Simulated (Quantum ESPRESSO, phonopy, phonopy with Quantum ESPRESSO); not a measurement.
# ZrO2 (Fm-3m): phonons against volume, part 8 of 8

Aim: how the vibrations of ZrO2 shift with volume, and the expansion that follows.

Quantum ESPRESSO 7.5; DFT LDA, scalar-relativistic, plane waves, GBRV ultrasoft pseudopotentials.

So far. Step 25 (Ground state at this cell, V/V0 1.05): The run ends at a pressure of -11.89 GPa. Step 26 (Born charges and dielectric tensor): The Born charges sum to zero within 0.0039 e; the rest is removed before use. Acoustic frequencies in this log differ from zero by the error of the sum rule, which ph.x does not impose.

The database entry behind the starting cell differs from later determinations by our own check (about 0.5 % short), so it need not match the best structure at ambient conditions.

**27. A displaced supercell**

One atom (for the harmonic constants) or a pair of atoms (for the cubic ones) is moved by a few hundredths of an ångström; the forces on all atoms give a column of force constants. The threshold is tight because the forces are small.

System of this step: ZrO2. The structure is orthorhombic, space group Imm2 (No. 44). The conventional cell has a = 7.228 Å, b = 10.221 Å, c = 7.228 Å, α = 90.00°, β = 90.00°, γ = 90.00°. Nearest to Zr lie 8 O at 2.20 to 2.23 Å. Zr has 8 O at 2.21 Å nearest. Nearest to Zr lie 8 O at 2.21 Å. Nearest to O lie 4 Zr at 2.20 to 2.21 Å. Farther neighbours and most contacts between anions are not listed.

disp-00001.in

```
&CONTROL
  calculation = 'scf'
  prefix      = 'x'
  outdir      = './tmp'
  pseudo_dir  = './pseudo'
  tprnfor     = .true.
  disk_io     = 'none'
/
&SYSTEM
  ibrav       = 0
  nat         = 24
  ntyp        = 2
  ecutwfc     = 45.0
  ecutrho     = 270.0
  occupations = 'fixed'
  nbnd        = 98
/
&ELECTRONS
  conv_thr         = 1.0d-11
  mixing_beta      = 0.7
  electron_maxstep = 100
/
ATOMIC_SPECIES
 Zr     91.2240  Zr.upf
 O      15.9990  O.upf
CELL_PARAMETERS angstrom
     0.000000000    5.110670917    5.110670917
     5.110670917    0.000000000    5.110670917
     5.110670917    5.110670917    0.000000000
ATOMIC_POSITIONS crystal
 Zr     0.002767178   0.000000000   0.000000000
 Zr     0.500000000   0.000000000   0.000000000
 Zr     0.000000000   0.500000000   0.000000000
 Zr     0.500000000   0.500000000   0.000000000
 Zr     0.000000000   0.000000000   0.500000000
 Zr     0.500000000   0.000000000   0.500000000
 Zr     0.000000000   0.500000000   0.500000000
 Zr     0.500000000   0.500000000   0.500000000
 O      0.125000000   0.125000000   0.125000000
 O      0.625000000   0.125000000   0.125000000
 O      0.125000000   0.625000000   0.125000000
 O      0.625000000   0.625000000   0.125000000
 O      0.125000000   0.125000000   0.625000000
 O      0.625000000   0.125000000   0.625000000
 O      0.125000000   0.625000000   0.625000000
 O      0.625000000   0.625000000   0.625000000
 O      0.375000000   0.375000000   0.375000000
 O      0.875000000   0.375000000   0.375000000
 O      0.375000000   0.875000000   0.375000000
 O      0.875000000   0.875000000   0.375000000
 O      0.375000000   0.375000000   0.875000000
 O      0.875000000   0.375000000   0.875000000
 O      0.375000000   0.875000000   0.875000000
 O      0.875000000   0.875000000   0.875000000
K_POINTS automatic
 3 3 3 0 0 0
```

Started as:

```console
$ OMP_NUM_THREADS=1 mpirun -n 4 pw.x -nk 4 -in disp-00001.in > disp-00001.out
```

The program printed:

```text
[banner, memory and clock lines left out]
Program PWSCF v.7.5

     Message from routine setup:
     using ibrav=0 with symmetry is DISCOURAGED, use correct ibrav instead

     G-vector sticks info

     bravais-lattice index     =            0
     lattice parameter (alat)  =      13.6581  a.u.
     unit-cell volume          =    1801.6082 (a.u.)^3
     number of atoms/cell      =           24
     number of atomic types    =            2
     number of electrons       =       192.00
[...]
atom    1 type  1   force =    -0.00000000   -0.00675636   -0.00675636
     atom    2 type  1   force =     0.00000000    0.00470146    0.00470146
     atom    3 type  1   force =     0.00230062   -0.00237153    0.00240027
[...]
atom   23 type  2   force =     0.00065401    0.00020845    0.00020845
     atom   24 type  2   force =    -0.00078941    0.00004338    0.00004338

     Total force =     0.014614     Total SCF correction =     0.000006
     Message from routine punch:
     Nothing written, as per user request (disk_io='none')
[key lines of the parts left out:]
!    total energy              =   -1314.83842806 Ry
convergence has been achieved in  17 iterations
```

Wall time 1.7 min (4 MPI ranks of Intel Xeon at 2.70GHz, shared host); 6.9 min of CPU time.

**28. Phonons, V/V0 1.05**

This step: DFT LDA, scalar-relativistic, plane waves, GBRV ultrasoft pseudopotentials (phonopy with Quantum ESPRESSO 4.10.0 / 7.5).

Elapsed: 2.6 min, on 8 threads; 17 min of CPU time.

Phonopy, LO-TO term from ph.x's tensors. Phonon branches along the path, in cm⁻¹:

```csv
point,branch 1,branch 2,branch 3,branch 4,branch 5,branch 6,branch 7,branch 8,branch 9
Γ,0,0,0,208,208,540,540,540,626
X,-225,108,108,275,275,340,525,525,652
U,-101,114,176,271,310,334,507,541,622
jump to K,-101,114,176,271,310,334,507,541,622
Γ,0,0,0,208,208,540,540,540,626
L,103,103,227,369,369,476,476,490,556
W,107,132,148,238,238,436,436,592,594
X,-225,108,108,275,275,340,525,525,652
```

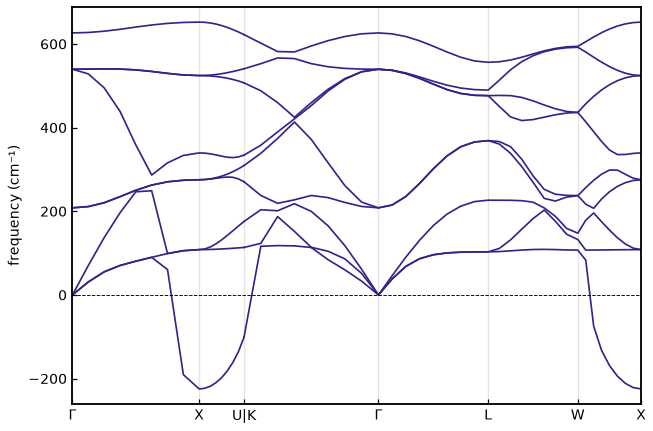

Phonon branches along the path.

The lowest frequency on the path is -225 cm⁻¹, so the cell is unstable here and gives no valid free energy. The highest zone-centre mode (no LO–TO term) moved by -7.3 % for a volume change of +5.0 %.

The time given is that of the 2 pw.x runs on displaced cells behind this step.

**29. Mode Grüneisen parameters**

This step: DFT LDA, scalar-relativistic, plane waves, GBRV ultrasoft pseudopotentials (phonopy 4.10.0).

Volume series, by row:

```csv
V/V0,V (Å³/atom),pressure (GPa),E - E0 (meV/atom),gap (eV),zero-point energy (meV/atom),lowest on the path (cm⁻¹),highest at Gamma without the LO-TO term (cm⁻¹)
0.97,10.28,8.828,8.912,3.427,-,-162.1,609.4
0.985,10.44,4.26,2.271,3.388,-,-177.5,595.5
1,10.59,0.034,0,3.349,-,-190.7,582
1.015,10.75,-3.875,1.755,3.31,-,-202.4,568.8
1.03,10.91,-7.489,7.243,3.271,-,-212.8,556.1
1.05,11.12,-11.89,19.91,3.22,-,-224.8,539.7
```

Optical frequency at Gamma without the LO-TO term against V/V0:

```csv
V/V0,mode 4 (cm⁻¹),mode 7 (cm⁻¹)
0.9700,299,609
0.9850,282,595
1.0000,265,582
1.0150,249,569
1.0300,232,556
1.0500,208,540
```

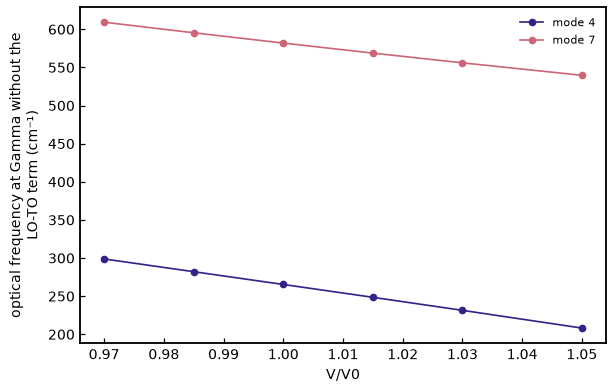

Optical frequency at Gamma without the LO-TO term, plotted against V/V0.

The printed pressures lie 0.14 GPa below −dE/dV of the same runs on average, in a series that spans 21 GPa: energy and stress disagree, as they do when the basis is incomplete, so the pressures are not converged.

**30. Results**

```yaml
lowest_frequency_over_the_volumes: -225 cm⁻¹
```

**Reading.** Imaginary modes appear at V/V0 = 0.97, 0.985, 1, 1.015, 1.03 and 1.05, so too few stable volumes remain for a free-energy fit. Mode Grüneisen parameters diverge near a vanishing branch and are not given. The printed pressures lie 0.14 GPa below −dE/dV of the same runs on average, in a series that spans 21 GPa: energy and stress disagree, as they do when the basis is incomplete, so the pressures are not converged. The starting cell comes from a crystallographic database, so the instability may belong to the level of theory or to the 0 K harmonic picture and not to the crystal. The supercell is small, so only a few wavevectors are exact. The supercell is small: only its own wavevectors are exact, and branches between them are interpolated and can be misplaced.

[Logs are printed without paths, hosts, clocks, repeated set-up lines and the standing remarks that a program may print on its own settings, such as how far it seeks lower states.]

[Hosts, paths, dates, database ids (printed as entryN), source tags and the programs' standing remarks are cut or masked in the printed files.]

[A step with changed settings may run another functional than the one named; its input shows which.]

[Of the runs on displaced cells, only some may be shown.]
